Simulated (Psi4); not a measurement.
# PN (phosphorus nitride): a chain of runs

We compute a structure relaxation (HF/def2-SVP), then the harmonic vibrations of PN (phosphorus nitride). 

Program for the calculation: Psi4 1.11.

**The experiment to reproduce.**

NIST CCCBDB quotes, for the gas: dipole moment 2.75 D.

Huber and Herzberg, Constants of Diatomic Molecules quotes, for the gas: bond length 1.49087 Å; harmonic wavenumber 1337.24 cm⁻¹.

How close the calculation comes is told below.

### 1 The structure to begin with

PN: 2 atoms, total charge 0, spin state singlet. SMILES: `N#P`. The bond length is the measured one. The run starts from this shape.

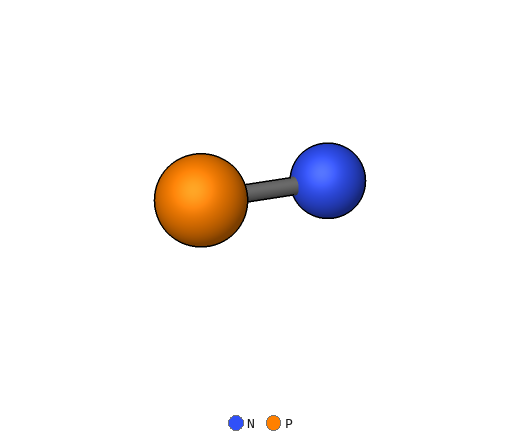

Viewed from a chosen angle; nitrogen blue, phosphorus orange.

### 2 A geometry optimisation at HF/def2-SVP (density fitting) (run 1)

input.inp

```
memory 1.6 GB

molecule mol {
  0 1
  N      0.000000     0.000000     0.000000
  P      0.000000     0.000000     1.490866
  symmetry c1
}

set geom_maxiter 60

E, wfn = optimize("hf/def2-SVP", return_wfn=True)
```

Launch:

```console
$ psi4 -n 1 input.inp input.out
```

input.out:

```text
[...]
  Running in c1 symmetry.
[...]
  Nuclear repulsion =   37.269350243650337
[...]
  Multiplicity = 1
[...]
  Nalpha       = 11
  Nbeta        = 11
[...]
    Number of basis functions: 32
[...]
   @DF-RHF iter   1:  -394.86456725220984   -6.95242e-01   1.42681e-02 ADIIS/DIIS
[...]
   @DF-RHF iter   6:  -394.98633979311211   -5.68434e-14   9.09794e-10 DIIS
[...]
    Orbital Energies [Eh]
    ---------------------
    Doubly Occupied:
       1A    -79.953637     2A    -15.602168     3A     -7.533069
       4A     -5.430017     5A     -5.428438     6A     -5.428438
       7A     -1.140782     8A     -0.648911     9A     -0.483386
      10A     -0.450049    11A     -0.450049
[...]
  @DF-RHF Final Energy:  -394.98633979311211
   => Energetics <=
    Nuclear Repulsion Energy =             38.2011217272889496
    One-Electron Energy =                -621.2770362111480154
    Two-Electron Energy =                 188.0895746907469288
    Total Energy =                       -394.9863397931121085
[...]
 Multipole Moments:
 ------------------------------------------------------------------------------------
     Multipole            Electronic (a.u.)      Nuclear  (a.u.)        Total (a.u.)
 ------------------------------------------------------------------------------------
 L = 1.  Multiply by 2.5417464519 to convert [e a0] to [Debye]
 Dipole X            :          0.0000000            0.0000000            0.0000000
 Dipole Y            :         -0.0000000            0.0000000           -0.0000000
 Dipole Z            :          1.5798895           -0.4137398            1.1661497
 Magnitude           :                                                    1.1661497
[...]
  -Total Gradient:
     Atom            X                  Y                   Z
    ------   -----------------  -----------------  -----------------
       1       -0.000000000000    -0.000000000000     0.000044301035
       2        0.000000000000     0.000000000000    -0.000044301036
[...]
    Final optimized geometry and variables:
    Molecular point group: c1
    Full point group: C_inf_v
    Geometry (in Angstrom), charge = 0, multiplicity = 1:
    N            0.000000000000     0.000000000000    -1.001657788800
    P            0.000000000000     0.000000000000     0.452844189362
    Psi4 run time: 0:00:01.26
[...]
```

Standard output:

```text
Optimizer: Optimization complete!
```

Run time: 2 s. Hardware: 1 thread of Intel Xeon 6975P-C (Granite Rapids), shared host; peak memory 0.22 GiB.

Steps, from the record of the run:

```csv
step,energy from the first frame kept (eV),largest force (eV/Å)
0,0.0000,3.0222
1,-0.0564,0.2243
2,-0.0567,0.0225
3,-0.0567,0.0023
```

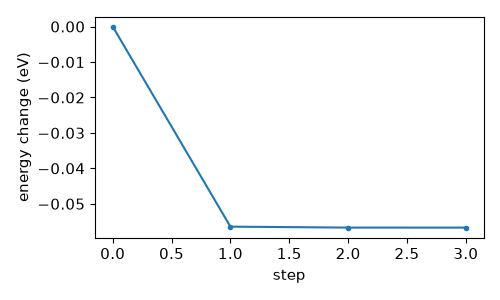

Energy along the run.

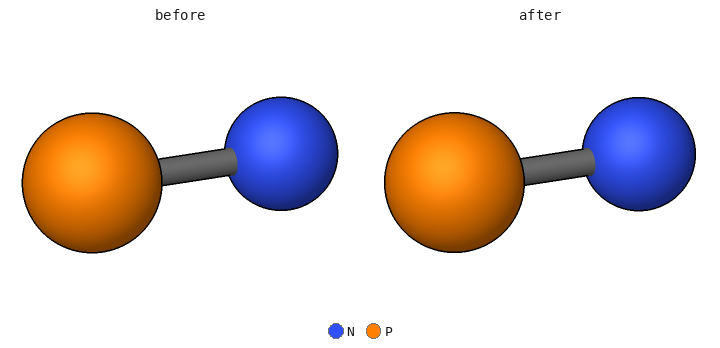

Before and after, at one scale.

After the run. Bond lengths: N1–P2 1.455 Å.

### 3 Vibrational wavenumbers at HF/def2-SVP (density fitting) (run 2)

input.dat

```
memory 1600 MB

molecule geom {
  0 1
  N
  P 1 r2

  r2 = 1.454502
}

set {
  basis                      def2-SVP
  reference                  rhf
  t                          400.0
  rotational_symmetry_number 1
}

result = frequencies("scf")
```

Launch:

```console
$ psi4 -n 1 input.dat output.dat
```

output.dat:

```text
[...]
  Running in c2v symmetry.
[...]
  Nuclear repulsion =   38.201121153735109
[...]
  Multiplicity = 1
[...]
  Nalpha       = 11
  Nbeta        = 11
[...]
    Number of basis functions: 32
[...]
   @DF-RHF iter   1:  -394.86771549016822   -6.29963e-01   2.42498e-02 ADIIS/DIIS
[...]
  -Total Gradient:
     Atom            X                  Y                   Z
    ------   -----------------  -----------------  -----------------
       1        0.000000000000    -0.000000000000     0.000044270617
       2        0.000000000000     0.000000000000    -0.000044270617
[...]
   @DF-RHF iter  10:  -394.98633979307880   -2.44427e-12   7.20979e-09 DIIS
[...]
    Orbital Energies [Eh]
    ---------------------
    Doubly Occupied:
       1A1   -79.953637     2A1   -15.602168     3A1    -7.533069
       4A1    -5.430017     1B2    -5.428438     1B1    -5.428438
       5A1    -1.140782     6A1    -0.648911     7A1    -0.483386
       2B1    -0.450048     2B2    -0.450048
[...]
  @DF-RHF Final Energy:  -394.98633979307880
   => Energetics <=
    Nuclear Repulsion Energy =             38.2011211537351087
    One-Electron Energy =                -621.2770352504333005
    Two-Electron Energy =                 188.0895743036194006
    Total Energy =                       -394.9863397930787414
[...]
 Multipole Moments:
 ------------------------------------------------------------------------------------
     Multipole            Electronic (a.u.)      Nuclear  (a.u.)        Total (a.u.)
 ------------------------------------------------------------------------------------
 L = 1.  Multiply by 2.5417464519 to convert [e a0] to [Debye]
 Dipole X            :          0.0000000            0.0000000            0.0000000
 Dipole Y            :          0.0000000            0.0000000            0.0000000
 Dipole Z            :          1.5798895           -0.4137398            1.1661497
 Magnitude           :                                                    1.1661497
[...]
  ==> Harmonic Vibrational Analysis <==
[...]
  Freq [cm^-1]                1607.1327
[...]
  IR activ [km/mol]             0.0061
[...]
  Total E_0, Enthalpy at 0 [K]                                                         -394.98267848 [Eh]
[...]
  Total H, Enthalpy at  400.00 [K]                                                     -394.97822227 [Eh]
[...]
  Total G, Gibbs energy at  400.00 [K]                                                 -395.01161624 [Eh]
[...]
```

Run time: 1.8 s. Hardware: 1 thread of Intel Xeon 6975P-C (Granite Rapids), shared host; peak memory 0.22 GiB.

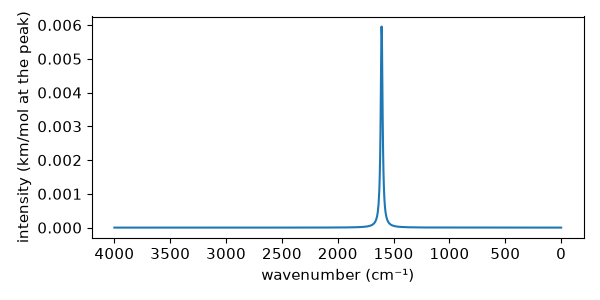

Harmonic infrared spectrum, unscaled, lines broadened by 10 cm⁻¹.

### 4 Outcome

| quantity | value |
| --- | --- |
| run 1, HF/def2-SVP: total energy at the end | -394.98634 Eh |
| run 1, HF/def2-SVP: dipole moment | 2.96 D |
| run 1, HF/def2-SVP: HOMO energy | -12.25 eV |
| run 1, HF/def2-SVP: LUMO energy | 1.90 eV |
| run 1, HF/def2-SVP: HOMO–LUMO gap | 14.15 eV |
| run 1, HF/def2-SVP: bond length | 1.455 Å |
| run 2, HF/def2-SVP: harmonic wavenumber | 1607 cm⁻¹ |
| run 2, HF/def2-SVP: zero-point energy | 9.6 kJ/mol |
| run 2, HF/def2-SVP: ideal-gas entropy at 400 K (symmetry number 1 as used) | 52.4 cal/(mol K) |

What this shows: The optimisation (run 1, HF/def2-SVP) took 4 steps and changed the energy by -0.057 eV. The one mode (run 2, HF/def2-SVP) is real, so the shape is a minimum at this level. Experiment gives 2.75 D for the dipole moment (NIST CCCBDB), so the computed value is 0.21 D (8 %) too high. The measured harmonic wavenumber is 1337 cm⁻¹ (Huber and Herzberg, Constants of Diatomic Molecules); the computed value is 270 cm⁻¹ (20 %) too high.
